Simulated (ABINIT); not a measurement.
# Phonon branches of Cs

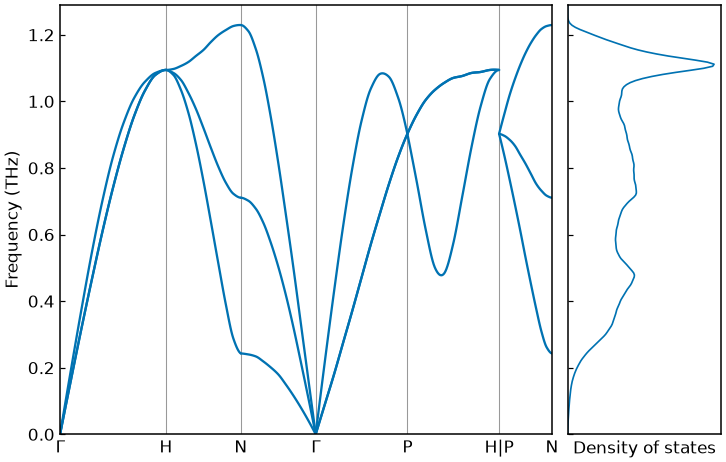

Cs (space group Im3̄m, No. 229), a = 5.769 Å. The plot shows phonons computed with LDA in ABINIT from force constants that density-functional perturbation theory gave on 4 × 4 × 4 wavevectors, at the computed lattice constants. The density of states beside it is slightly smoothed.

There is one atom in the primitive cell, so all three branches are acoustic. The highest frequency on these lines is 1.23 THz, at N. Half of the modes lie below 0.78 THz, and the density of states is highest near 1.11 THz. Along Γ–P, for example, the two lowest branches coincide: they are the transverse acoustic pair, which reaches 0.90 THz at P. The slopes of the acoustic branches next to Γ give speeds of sound towards H of 0.9 km/s for the two transverse waves and 1.1 km/s for the longitudinal one.

| point | frequencies (THz) |
| --- | --- |
| Γ | 0.00 (3×) |
| H | 1.09 (3×) |
| N | 0.24, 0.71, 1.23 |
| P | 0.90 (3×) |

Wall times in the study that this comes from, which may hold more runs than are used here (ABINIT, LDA, Cs, 1 atom, k-mesh 8×8×8, cutoff 18 Ha), on shared hosts:

| run | q-mesh | hardware | wall time |
| --- | --- | --- | --- |
| single point | – | 4 MPI ranks of Arm Neoverse V1 | 11 s |
| phonons by linear response | 4×4×4 | 4 MPI ranks of Arm Neoverse V1 | 19 min |
| phonon dispersion | 4×4×4 | 1 thread of Arm Neoverse V1 | 0.56 s |

Each time is that of one step. Some steps read the files of earlier runs, which need not all be listed here.
